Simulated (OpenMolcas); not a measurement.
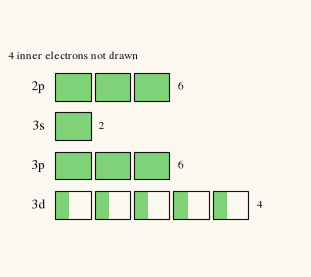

The outer shells of the leading configuration of the lowest level: a box for each of the 2l + 1 orbitals, shaded by the share of the shell that is filled, with the electron count at the right.

Run report: Mn³⁺, multiconfigurational calculation (part 1 of 2)

- system: Mn³⁺, among 6 point charges of −2 e at 1.83 Å, trigonal prism (D3h), axial distortion 0.92, whose field is part of the energies.
- method: state-averaged CASSCF, active space 4 electrons in the shell 3d, basis ANO-RCC-VDZP, DKH2 scalar Hamiltonian, spin-orbit coupling by RASSI with atomic mean-field integrals (OpenMolcas)

### Input file
```
&GATEWAY
Coord
1

Mn 0.0 0.0 0.0
Basis=ANO-RCC-VDZP
Group=NoSym
NoMove
AngMom=0.0 0.0 0.0
AMFI
XField
6 Angstrom 0
1.297884 0.000000 1.290115 -2.000000
-0.648942 1.124001 1.290115 -2.000000
-0.648942 -1.124001 1.290115 -2.000000
1.297884 0.000000 -1.290115 -2.000000
-0.648942 1.124001 -1.290115 -2.000000
-0.648942 -1.124001 -1.290115 -2.000000
&SEWARD
&RASSCF
FileOrb=start.orb
Symmetry=1
Spin=5
nActEl=4 0 0
Inactive=9
Ras2=5
CIRoot=5 5 1
SDav=5
CIMx=300
Iter=120 100
PrWF=0.3
OrbListing=Nothing
MaxOrb=0
>>> COPY $Project.JobIph JOB001
&RASSCF
FileOrb=start.orb
Symmetry=1
Spin=3
nActEl=4 0 0
Inactive=9
Ras2=5
CIRoot=45 45 1
SDav=45
CIMx=300
Iter=120 100
PrWF=0.3
OrbListing=Nothing
MaxOrb=0
>>> COPY $Project.JobIph JOB002
&RASSCF
FileOrb=start.orb
Symmetry=1
Spin=1
nActEl=4 0 0
Inactive=9
Ras2=5
CIRoot=50 50 1
SDav=50
CIMx=300
Iter=120 100
PrWF=0.3
OrbListing=Nothing
MaxOrb=0
>>> COPY $Project.JobIph JOB003
&RASSI
NrOfJobIphs=3 5 45 50
1 2 3 4 5
1 2 3 4 5 6 7 8 9 10 11 12 13 14 15 16 17 18 19 20 21 22 23 24 25 26 27
28 29 30 31 32 33 34 35 36 37 38 39 40 41 42 43 44 45
1 2 3 4 5 6 7 8 9 10 11 12 13 14 15 16 17 18 19 20 21 22 23 24 25 26 27
28 29 30 31 32 33 34 35 36 37 38 39 40 41 42 43 44 45 46 47 48 49 50
IphNames
JOB001
JOB002
JOB003
EJob
SpinOrbit
DIPRint=1.0
SOCoupling=1000.0
Subsets=2
Property=9
'ANGMOM' 1 'ANGMOM' 2 'ANGMOM' 3 'MLTPL  1' 1 'MLTPL  1' 2 'MLTPL  1' 3
'AMFI' 1 'AMFI' 2 'AMFI' 3
SOProperty=3
'ANGMOM' 1 'ANGMOM' 2 'ANGMOM' 3
```

The file start.orb holds starting orbitals from an earlier step. A driver script formed the levels outside the program, from RASSI's spin-orbit matrix and the active-space energies, averaged over the components of each term or state.

Hardware: 1 thread of Arm Neoverse V2, 24 GiB of memory available, shared host.

Command:
```bash
OMP_NUM_THREADS=1 MOLCAS_MEM=1689 MOLCAS_PROJECT=a pymolcas a.inp > a.log  # once for each step of the input, in one work folder
```

### Log (extracts)
```
--- SEWARD ---
Basis set label: MN.ANO-RCC...5S4P2D1F.

      Electronic valence basis set:
      ------------------
      Associated Effective Charge  25.000000 au
      Associated Actual Charge     25.000000 au
      Nuclear Model: Point charge

      Shell  nPrim  nBasis  Cartesian Spherical Contaminant
         s      21       5        X
         p      15       4        X
         d      10       2                 X
         f       6       1                 X
                  Relativistic Douglas-Kroll-Hess integrals:
                    - DKH order of Hamiltonian: 2
                    - DKH order of Properties : 0
                  Atomic mean-field integrals
--- RASSCF ---
Wave function specifications:
      -----------------------------

      Number of closed shell electrons          18
      Number of electrons in active shells       4
      Max number of holes in RAS1 space          0
      Max nr of electrons in RAS3 space          0
      Number of inactive orbitals                9
      Number of active orbitals                  5
      Number of secondary orbitals              20
      Spin quantum number                      2.0
      State symmetry                             1
Orbital specifications:
      -----------------------

      Symmetry species                           1
                                                 a
      Frozen orbitals                            0
      Inactive orbitals                          9
      Active orbitals                            5
      RAS1 orbitals                              0
      RAS2 orbitals                              5
      RAS3 orbitals                              0
      Secondary orbitals                        20
      Deleted orbitals                           0
      Number of basis functions                 34
      Number of CSFs                             5
      Number of root(s) required                 5
      Iter CI   SX   CI       RASSCF       Energy    max ROT     max BLB   max BLB  Level Ln srch  Step   QN
          iter iter root      energy       change     param      element    value   shift minimum  type update
 Nr of preliminary CI iterations:   1
      Total energies have been shifted. Add                -1000.00 au
        1   1    9    0  -165.64641722    0.00E+00  -1.62E-01*   9  22 1 -3.67E-01*  0.31   0.00    SX    NO
        2   1    9    0  -165.81265448   -1.66E-01*  3.76E-02    7  20 1  1.86E-01*  0.54   0.00    SX    NO
        3   1    8    0  -165.82616495   -1.35E-02*  1.35E-02    9  22 1 -3.05E-02*  0.47   0.00    SX    NO
        4   1    8    0  -165.82725657   -1.09E-03*  4.98E-03    7  20 1  1.32E-02*  0.49   0.00    SX    NO
        5   1    8    0  -165.82737509   -1.19E-04*  2.54E-03    9  22 1 -3.52E-03*  0.48   0.92    QN   YES
        6   1    7    0  -165.82739091   -1.58E-05*  1.05E-03    9  22 1 -9.63E-04*  0.48   1.42    LS   YES
        7   1    7    0  -165.82739240   -1.49E-06*  6.02E-04   12  25 1 -2.99E-04*  0.48   1.00    QN   YES
        8   1    6    0  -165.82739275   -3.51E-07* -2.04E-04    8  21 1 -6.87E-05   0.48   1.25    QN   YES
        9   1    6    0  -165.82739278   -2.77E-08* -1.80E-05    8  21 1 -1.37E-05   0.48   1.10    QN   YES
       10   1    4    0  -165.82739278   -7.42E-10   4.37E-06   14  20 1  2.54E-06   0.48   1.19    QN   YES
      Convergence after 10 iterations
       11   1    4    0  -165.82739278   -4.25E-11   4.37E-06    7  20 1  1.36E-06   0.48   1.19    QN   YES
      Natural orbitals and occupation numbers for root  1
      sym 1:   1.000000   0.000000   1.000000   1.000000   1.000000
      Natural orbitals and occupation numbers for root  2
      sym 1:   1.000000   0.000000   1.000000   1.000000   1.000000
      Natural orbitals and occupation numbers for root  3
      sym 1:   1.000000   1.000000  -0.000000   1.000000   1.000000
::    RASSCF root number  1 Total energy:  -1165.84845714
::    RASSCF root number  2 Total energy:  -1165.84845713
::    RASSCF root number  3 Total energy:  -1165.83982759
::    RASSCF root number  4 Total energy:  -1165.80011101
::    RASSCF root number  5 Total energy:  -1165.80011101
--- RASSCF ---
Wave function specifications:
      -----------------------------

      Number of closed shell electrons          18
      Number of electrons in active shells       4
      Max number of holes in RAS1 space          0
      Max nr of electrons in RAS3 space          0
      Number of inactive orbitals                9
      Number of active orbitals                  5
      Number of secondary orbitals              20
      Spin quantum number                      1.0
      State symmetry                             1
Orbital specifications:
      -----------------------

      Symmetry species                           1
                                                 a
      Frozen orbitals                            0
      Inactive orbitals                          9
      Active orbitals                            5
      RAS1 orbitals                              0
      RAS2 orbitals                              5
      RAS3 orbitals                              0
      Secondary orbitals                        20
      Deleted orbitals                           0
      Number of basis functions                 34
      Number of CSFs                            45
      Number of root(s) required                45
      Iter CI   SX   CI       RASSCF       Energy    max ROT     max BLB   max BLB  Level Ln srch  Step   QN
          iter iter root      energy       change     param      element    value   shift minimum  type update
 Nr of preliminary CI iterations:   1
      Total energies have been shifted. Add                -1000.00 au
        1   1    9    0  -165.66503716    0.00E+00  -1.42E-02   10  23 1 -1.69E-02*  0.47   0.00    SX    NO
        2   1    9    0  -165.66634000   -1.30E-03*  3.63E-03    7  20 1 -1.75E-02*  0.45   0.00    SX    NO
        3   1    8    0  -165.66646183   -1.22E-04*  2.79E-03   12  25 1 -1.68E-03*  0.46   0.00    SX    NO
        4   1    8    0  -165.66647632   -1.45E-05*  1.17E-03    8  21 1 -1.64E-03*  0.45   0.00    SX    NO
        5   1    7    0  -165.66647861   -2.29E-06*  1.13E-03   12  15 1  2.31E-04*  0.45   1.24    QN   YES
        6   1    6    0  -165.66647922   -6.08E-07*  3.12E-04    9  22 1  1.56E-04*  0.45   1.19    QN   YES
        7   1    6    0  -165.66647926   -4.23E-08* -1.21E-04    9  22 1  4.56E-05   0.45   1.27    QN   YES
        8   1    4    0  -165.66647927   -5.68E-09  -2.94E-05   12  16 1  8.32E-06   0.45   1.24    QN   YES
      Convergence after  8 iterations
        9   1    4    0  -165.66647927   -5.78E-10  -2.94E-05    8  21 1 -4.17E-06   0.45   1.24    QN   YES
      Natural orbitals and occupation numbers for root  1
      sym 1:   0.898761   0.155268   1.790521   0.155584   0.999866
      Natural orbitals and occupation numbers for root  2
      sym 1:   1.790521   0.155584   0.898761   0.155268   0.999866
      Natural orbitals and occupation numbers for root  3
      sym 1:   1.003931   0.500003   0.996081   0.499998   0.999987
::    RASSCF root number  1 Total energy:  -1165.75192588
::    RASSCF root number  2 Total energy:  -1165.75192588
::    RASSCF root number  3 Total energy:  -1165.74583710
::    RASSCF root number  4 Total energy:  -1165.74583710
::    RASSCF root number  5 Total energy:  -1165.74420190
::    RASSCF root number  6 Total energy:  -1165.74240405
::    RASSCF root number  7 Total energy:  -1165.74224452
::    RASSCF root number  8 Total energy:  -1165.73369975
::    RASSCF root number  9 Total energy:  -1165.73369974
::    RASSCF root number 10 Total energy:  -1165.73303792
::    RASSCF root number 11 Total energy:  -1165.73303791
::    RASSCF root number 12 Total energy:  -1165.72901939
::    RASSCF root number 13 Total energy:  -1165.72901939
::    RASSCF root number 14 Total energy:  -1165.72435247
::    RASSCF root number 15 Total energy:  -1165.72435247
::    RASSCF root number 16 Total energy:  -1165.71290760
::    RASSCF root number 17 Total energy:  -1165.71162222
::    RASSCF root number 18 Total energy:  -1165.71162222
::    RASSCF root number 19 Total energy:  -1165.71014646
::    RASSCF root number 20 Total energy:  -1165.70982513
::    RASSCF root number 21 Total energy:  -1165.69810037
::    RASSCF root number 22 Total energy:  -1165.69366454
::    RASSCF root number 23 Total energy:  -1165.68042357
::    RASSCF root number 24 Total energy:  -1165.68037457
::    RASSCF root number 25 Total energy:  -1165.67792682
::    RASSCF root number 26 Total energy:  -1165.67792682
::    RASSCF root number 27 Total energy:  -1165.67121519
::    RASSCF root number 28 Total energy:  -1165.67121519
::    RASSCF root number 29 Total energy:  -1165.66885014
::    RASSCF root number 30 Total energy:  -1165.66885013
--- RASSCF ---
Wave function specifications:
      -----------------------------

      Number of closed shell electrons          18
      Number of electrons in active shells       4
      Max number of holes in RAS1 space          0
      Max nr of electrons in RAS3 space          0
      Number of inactive orbitals                9
      Number of active orbitals                  5
      Number of secondary orbitals              20
      Spin quantum number                      0.0
      State symmetry                             1
Orbital specifications:
      -----------------------

      Symmetry species                           1
                                                 a
      Frozen orbitals                            0
      Inactive orbitals                          9
      Active orbitals                            5
      RAS1 orbitals                              0
      RAS2 orbitals                              5
      RAS3 orbitals                              0
      Secondary orbitals                        20
      Deleted orbitals                           0
      Number of basis functions                 34
      Number of CSFs                            50
      Number of root(s) required                50
      Iter CI   SX   CI       RASSCF       Energy    max ROT     max BLB   max BLB  Level Ln srch  Step   QN
          iter iter root      energy       change     param      element    value   shift minimum  type update
 Nr of preliminary CI iterations:   1
      Total energies have been shifted. Add                -1000.00 au
        1   1    9    0  -165.58675689    0.00E+00  -6.70E-03   12  27 1  7.88E-03*  0.45   0.00    SX    NO
        2   1    9    0  -165.58709414   -3.37E-04*  2.43E-03    8  21 1 -9.12E-03*  0.44   0.00    SX    NO
        3   1    8    0  -165.58713088   -3.67E-05*  2.02E-03    4  21 1 -8.26E-04*  0.44   0.00    SX    NO
        4   1    7    0  -165.58713715   -6.27E-06* -1.14E-03    8  21 1 -9.51E-04*  0.44   0.00    SX    NO
        5   1    7    0  -165.58713889   -1.74E-06* -1.94E-03   14  15 1  1.82E-04*  0.44   1.76    QN   YES
        6   1    7    0  -165.58713995   -1.06E-06* -3.90E-04    9  22 1  2.09E-04*  0.44   1.12    QN   YES
        7   1    6    0  -165.58714001   -5.65E-08* -1.51E-04    9  22 1  7.14E-05   0.44   1.43    QN   YES
        8   1    5    0  -165.58714002   -1.10E-08*  2.37E-05   14  15 1 -1.00E-05   0.44   1.13    QN   YES
        9   1    5    0  -165.58714002   -5.57E-10   9.26E-06    7  20 1 -5.48E-06   0.44   1.28    QN   YES
      Convergence after  9 iterations
       10   1    5    0  -165.58714002   -5.93E-11   9.26E-06    7  20 1 -1.08E-06   0.44   1.28    QN   YES
      Natural orbitals and occupation numbers for root  1
      sym 1:   1.000055   0.077908   1.843062   0.079050   0.999925
      Natural orbitals and occupation numbers for root  2
      sym 1:   0.999992   0.079050   1.843062   0.077908   0.999987
      Natural orbitals and occupation numbers for root  3
      sym 1:   1.137355   0.184691   1.355909   0.184691   1.137355
::    RASSCF root number  1 Total energy:  -1165.69877686
::    RASSCF root number  2 Total energy:  -1165.69877685
::    RASSCF root number  3 Total energy:  -1165.69387010
::    RASSCF root number  4 Total energy:  -1165.69181334
::    RASSCF root number  5 Total energy:  -1165.69181334
::    RASSCF root number  6 Total energy:  -1165.68309754
::    RASSCF root number  7 Total energy:  -1165.68286167
::    RASSCF root number  8 Total energy:  -1165.68286167
::    RASSCF root number  9 Total energy:  -1165.68286120
::    RASSCF root number 10 Total energy:  -1165.68216602
::    RASSCF root number 11 Total energy:  -1165.68216602
::    RASSCF root number 12 Total energy:  -1165.68116412
::    RASSCF root number 13 Total energy:  -1165.68116401
::    RASSCF root number 14 Total energy:  -1165.65995473
::    RASSCF root number 15 Total energy:  -1165.65995471
::    RASSCF root number 16 Total energy:  -1165.65797414
::    RASSCF root number 17 Total energy:  -1165.65794147
::    RASSCF root number 18 Total energy:  -1165.65774398
::    RASSCF root number 19 Total energy:  -1165.65308790
::    RASSCF root number 20 Total energy:  -1165.65308790
::    RASSCF root number 21 Total energy:  -1165.64880993
::    RASSCF root number 22 Total energy:  -1165.64880993
::    RASSCF root number 23 Total energy:  -1165.64604635
::    RASSCF root number 24 Total energy:  -1165.64604635
::    RASSCF root number 25 Total energy:  -1165.64164346
::    RASSCF root number 26 Total energy:  -1165.62458396
::    RASSCF root number 27 Total energy:  -1165.62458396
::    RASSCF root number 28 Total energy:  -1165.60338633
::    RASSCF root number 29 Total energy:  -1165.60336263
::    RASSCF root number 30 Total energy:  -1165.58605649
```

(Continued in part 2.) Outcome of the run: converged.

Timing: the OpenMolcas run behind this took 21 s of wall time on one thread of Arm Neoverse V2. The machine was shared with other jobs, which can slow a run.
